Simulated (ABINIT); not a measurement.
Al: phonon calculation (part 1 of 2)

System: Al (P6₃/mmc, 2 atoms in the cell).
Method: Kohn-Sham DFT of a periodic cell, LDA, PseudoDojo NC SR LDA v0.4 stringent, no spin polarisation (ABINIT 10.8.3).

The structure derives from a Materials Project entry.

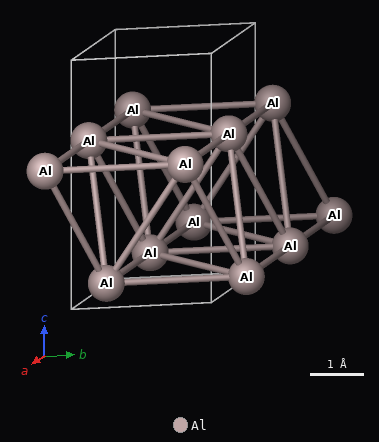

**Figure 1.** The structure as given in the input (ball-and-stick view of the cell of the calculation, repeated 3 × 2 × 1, seen slightly off an axis). An atom can appear more than once, as a periodic image. Near neighbours in the periodic cell (some may lie outside the picture): Al has 12 Al at 2.74 to 2.91 Å.

**The input**
```
# Datasets
ndtset 2

# Pseudopotentials
pp_dirpath "./"
pseudos "Al.upf"

# Structure
acell 3*1.0
rprim
     5.1806957358     0.0000000000     0.0000000000
    -2.5903478679     4.4866141079     0.0000000000
     0.0000000000     0.0000000000     9.2453353984
ntypat 1
znucl 13
natom 2
typat 1 1
chkprim 0
chksymtnons 0
tolsym 1.0e-6
xred
            1/3            2/3            1/4
            2/3            1/3            3/4

# Plane-wave basis
ecut 598.650497 eV
ecutsm 0.5

# k points
ngkpt 12 12 8
nshiftk 1
shiftk 0.0 0.0 0.0

# Exchange and correlation
ixc 7

# Bands and occupations
nband 11
occopt 4
tsmear 0.00499791

# SCF cycle
nstep 80

# Output
prteig 0
prtebands 0
prtwf 0
prtden 0
prtpot 0

# Dataset 1: ground state
kptopt1 1
tolvrs1 1.0e-15
prtwf1 1
tolwfr1 1.0e-14
nbdbuf1 4
nline1 6

# Dataset 2: response at q = 0 to atomic displacements
rfphon2 1
rfatpol2 1 2
rfdir2 1 1 1
getwfk2 1
kptopt2 2
nqpt2 1
qpt2 0.0 0.0 0.0
tolvrs2 1.0e-10
```

**File mrgddb.in**
```
merged_DDB
Al
2
runo_DS1_DDB
runo_DS2_DDB
```

**File anaddb.abi**
```
ddb_filepath "merged_DDB"
output_file "anaddb.abo"
outdata_prefix "ana"
asr 2
chneut 0
dipdip 0
dieflag 0
enunit 0
eivec 1
nph1l 1
qph1l 0.0 0.0 0.0 1.0
```

Machine: 1 thread of Arm Neoverse V1, 24 GiB of memory available, shared host.

Command:
```bash
abinit run.abi > log 2>&1
mrgddb < mrgddb.in > mrgddb.log 2>&1
anaddb anaddb.abi > anaddb.log 2>&1
```

**What the program printed**
```
.Version 10.8.3 of ABINIT
 DATASET    1 : space group P6_3/m m c (#194); Bravais hP (primitive hexag.)
================================================================================
 Values of the parameters that define the memory need for DATASET  1.
     intxc =       0    ionmov =       0      iscf =       7    lmnmax =       6
     lnmax =       6     mgfft =      40  mpssoang =       3    mqgrid =    3001
     natom =       2  nloc_mem =       1    nspden =       1   nspinor =       1
    nsppol =       1      nsym =      24    n1xccc =    2501    ntypat =       1
    occopt =       4   xclevel =       1
       mpw =        1085          nfft =       23040          nkpt =          95
================================================================================
================================================================================

 DATASET    2 : space group P6_3/m m c (#194); Bravais hP (primitive hexag.)
================================================================================
 Values of the parameters that define the memory need for DATASET  2 (RF).
     intxc =       0      iscf =       7    lmnmax =       6     lnmax =       6
     mgfft =      40  mpssoang =       3    mqgrid =    3001     natom =       2
  nloc_mem =       1    nspden =       1   nspinor =       1    nsppol =       1
      nsym =      24    n1xccc =    2501    ntypat =       1    occopt =       4
   xclevel =       1
      nfft =       23040          nkpt =         580
================================================================================
================================================================================

--------------------------------------------------------------------------------
------------- Echo of variables that govern the present computation ------------
--------------------------------------------------------------------------------
 -outvars: echo values of preprocessed input variables --------
            acell      1.0000000000E+00  1.0000000000E+00  1.0000000000E+00 Bohr
              amu      2.69815390E+01
          chkprim           0
      chksymtnons           0
             ecut      2.20000000E+01 Hartree
           ecutsm      5.00000000E-01 Hartree
           getwfk1          0
           getwfk2          1
                       outvar_i_n : Printing only first  50 k-points.
              ixc           7
           jdtset        1    2
                       outvar_i_n : Printing only first  50 k-points.
           kptopt1          1
           kptopt2          2
         kptrlatt       12    0    0      0   12    0      0    0    8
          kptrlen      6.21683487E+01
            natom           2
            nband1         11
            nband2         11
           nbdbuf1          4
           nbdbuf2          2
           ndtset           2
            ngfft          24      24      40
             nkpt1         95
             nkpt2        580
            nline1          6
            nline2          4
             nqpt1          0
             nqpt2          1
            nstep          80
             nsym          24
           ntypat           1
                       prtocc : prtvol=0, do not print more k-points.
                       prtocc : prtvol=0, do not print more k-points.
           occopt           4
        optdriver1          0
        optdriver2          1
           prtden           0
        prtebands           0
           prteig           0
            prtwf1          1
            prtwf2          0
           rfphon1          0
           rfphon2          1
            rprim      5.1806957358E+00  0.0000000000E+00  0.0000000000E+00
                      -2.5903478679E+00  4.4866141079E+00  0.0000000000E+00
                       0.0000000000E+00  0.0000000000E+00  9.2453353984E+00
          spgroup         194
           tolsym      1.00000000E-06
           tolvrs1     1.00000000E-15
           tolvrs2     1.00000000E-10
           tolwfr1     1.00000000E-14
           tolwfr2     0.00000000E+00
           tsmear      4.99791000E-03 Hartree
            typat      1  1
                       outvars : Printing only first  50 k-points.
           xangst     -5.5211819050E-17  1.5828092923E+00  1.2231051992E+00
                       1.3707530591E+00  7.9140464614E-01  3.6693155975E+00
            xcart     -1.0433521692E-16  2.9910760719E+00  2.3113338496E+00
                       2.5903478679E+00  1.4955380360E+00  6.9340015488E+00
             xred      3.3333333333E-01  6.6666666667E-01  2.5000000000E-01
                       6.6666666667E-01  3.3333333333E-01  7.5000000000E-01
            znucl       13.00000

================================================================================

 chkinp: Checking input parameters for consistency, jdtset=   1.

 chkinp: Checking input parameters for consistency, jdtset=   2.

================================================================================
== DATASET  1 ==================================================================

--- !DatasetInfo
iteration_state: {dtset: 1, }
dimensions: {natom: 2, nkpt: 95, mband: 11, nsppol: 1, nspinor: 1, nspden: 1, mpw: 1085, }
cutoff_energies: {ecut:  22.0, pawecutdg:  -1.0, }
electrons: {nelect:   6.00000000E+00, charge:   0.00000000E+00, occopt:   4.00000000E+00, tsmear:   4.99791000E-03, }
meta: {optdriver: 0, ionmov: 0, optcell: 0, iscf: 7, paral_kgb: 0, }
...

 Exchange-correlation functional for the present dataset will be:
  LDA: Perdew-Wang 92 LSD fit to Ceperley-Alder data - ixc=7
  J.P.Perdew and Y.Wang, PRB 45, 13244 (1992)

 Real(R)+Recip(G) space primitive vectors, cartesian coordinates (Bohr,Bohr^-1):
 R(1)=  5.1806957  0.0000000  0.0000000  G(1)=  0.1930243  0.1114426  0.0000000
 R(2)= -2.5903479  4.4866141  0.0000000  G(2)=  0.0000000  0.2228852  0.0000000
 R(3)=  0.0000000  0.0000000  9.2453354  G(3)=  0.0000000  0.0000000  0.1081627
 Unit cell volume ucvol=  2.1489657E+02 bohr^3
 Angles (23,13,12)=  9.00000000E+01  9.00000000E+01  1.20000000E+02 degrees

 getcut: wavevector=  0.0000  0.0000  0.0000  ngfft=  24  24  40
         ecut(hartree)=     22.000   => boxcut(ratio)=   2.04909

--- Pseudopotential description ------------------------------------------------
- pspini: atom type   1  psp file is ./Al.upf
  13.00000   3.00000  180309                  znucl, zion, pspdat
12 -1012 2 -1 1854                            pspcod,pspxc,lmax,lloc,mmax
     nproj     2     2     2

   6.89269717E+00                                ecore*ucvol(ha*bohr**3)
--------------------------------------------------------------------------------

================================================================================

--- !BeginCycle
iteration_state: {dtset: 1, }
solver: {iscf: 7, nstep: 80, nline: 6, wfoptalg: 0, }
tolerances: {tolwfr: 1.00E-14, tolvrs: 1.00E-15, }
...

     iter   Etot(hartree)      deltaE(h)  residm     vres2
 ETOT  1  -4.7186013096320    -4.719E+00 8.579E-03 1.509E+00
 ETOT  2  -4.7223265079147    -3.725E-03 4.310E-06 7.812E-02
 ETOT  3  -4.7223371777782    -1.067E-05 4.848E-07 2.128E-04
 ETOT  4  -4.7223372149635    -3.719E-08 6.808E-09 1.619E-06
 ETOT  5  -4.7223372152617    -2.982E-10 2.477E-10 1.185E-08
 ETOT  6  -4.7223372152635    -1.790E-12 1.940E-11 4.748E-11
 ETOT  7  -4.7223372152634     1.599E-14 3.617E-13 2.060E-13
 ETOT  8  -4.7223372152635    -3.109E-14 3.675E-14 3.305E-15
 ETOT  9  -4.7223372152635    -4.441E-15 9.701E-15 3.750E-17

 At SCF step    9  max residual=  9.70E-15 < tolwfr=  1.00E-14 AND vres2   =  3.75E-17 < tolvrs=  1.00E-15 =>converged.

 Cartesian components of stress tensor (hartree/bohr^3)
  sigma(1 1)= -7.87138858E-05  sigma(3 2)=  0.00000000E+00
  sigma(2 2)= -7.87138855E-05  sigma(3 1)=  0.00000000E+00
  sigma(3 3)=  9.59232360E-05  sigma(2 1)=  0.00000000E+00

--- !ResultsGS
iteration_state: {dtset: 1, }
comment   : Summary of ground state results
lattice_vectors:
- [  5.1806957,   0.0000000,   0.0000000, ]
- [ -2.5903479,   4.4866141,   0.0000000, ]
- [  0.0000000,   0.0000000,   9.2453354, ]
lattice_lengths: [   5.18070,    5.18070,    9.24534, ]
lattice_angles: [ 90.000,  90.000, 120.000, ] # degrees, (23, 13, 12)
lattice_volume:   2.1489657E+02
convergence: {deltae: -4.441E-15, res2:  3.750E-17, residm:  9.701E-15, diffor: null, }
etotal    :  -4.72233722E+00
entropy   :   0.00000000E+00
fermie    :   2.91893511E-01
cartesian_stress_tensor: # hartree/bohr^3
- [ -7.87138858E-05,   0.00000000E+00,   0.00000000E+00, ]
- [  0.00000000E+00,  -7.87138855E-05,   0.00000000E+00, ]
- [  0.00000000E+00,   0.00000000E+00,   9.59232360E-05, ]
pressure_GPa:   6.0318E-01
xred      :
- [  3.3333E-01,   6.6667E-01,   2.5000E-01, Al]
- [  6.6667E-01,   3.3333E-01,   7.5000E-01, Al]
cartesian_forces: # hartree/bohr
- [  4.15796698E-28,   7.20181007E-28,  -0.00000000E+00, ]
- [ -4.15796698E-28,  -7.20181007E-28,  -0.00000000E+00, ]
force_length_stats: {min:   8.31593397E-28, max:   8.31593397E-28, mean:   8.31593397E-28, }
...

 Integrated electronic density in atomic spheres:
 ------------------------------------------------
 Atom  Sphere_radius  Integrated_density
    1        2.00000          0.94333837
    2        2.00000          0.94333837
================================================================================

 ----iterations are completed or convergence reached----

 Mean square residual over all n,k,spin=   20.447E-16; max=  97.006E-16
 reduced coordinates (array xred) for    2 atoms
       0.333333333333      0.666666666667      0.250000000000
       0.666666666667      0.333333333333      0.750000000000
 rms dE/dt=  1.7588E-27; max dE/dt=  2.1541E-27; dE/dt below (all hartree)
    1      -0.000000000000     -0.000000000000      0.000000000000
    2       0.000000000000      0.000000000000      0.000000000000

 cartesian coordinates (angstrom) at end:
    1     -0.00000000000000     1.58280929227059     1.22310519916725
    2      1.37075305907392     0.79140464613529     3.66931559750176

 cartesian forces (hartree/bohr) at end:
    1      0.00000000000000     0.00000000000000    -0.00000000000000
    2     -0.00000000000000    -0.00000000000000    -0.00000000000000
 frms,max,avg= 4.8012067E-28 7.2018101E-28   0.000E+00  0.000E+00  0.000E+00 h/b

 cartesian forces (eV/Angstrom) at end:
    1      0.00000000000000     0.00000000000000    -0.00000000000000
    2     -0.00000000000000    -0.00000000000000    -0.00000000000000
 frms,max,avg= 2.4688798E-26 3.7033196E-26   0.000E+00  0.000E+00  0.000E+00 e/A
 length scales=  1.000000000000  1.000000000000  1.000000000000 bohr
              =  0.529177210544  0.529177210544  0.529177210544 angstroms
 Fermi (or HOMO) energy (hartree) =   0.29189   Average Vxc (hartree)=  -0.36964
 Eigenvalues (hartree) for nkpt=  95  k points:
 kpt#   1, nband= 11, wtk=  0.00087, kpt=  0.0000  0.0000  0.0000 (reduced coord)
  -0.12585    0.08848    0.10348    0.68643    0.72217    0.74040    0.74040    0.74272
   0.74272    0.86271    0.88664
      occupation numbers for kpt#   1
   2.00000    2.00000    2.00000    0.00000    0.00000    0.00000    0.00000    0.00000
   0.00000    0.00000    0.00000
 prteigrs : prtvol=0 or 1, do not print more k-points.
```

The LDA phonon run behind this took 2 min (wall time) on one thread of Arm Neoverse V1. The machine was shared with other jobs.
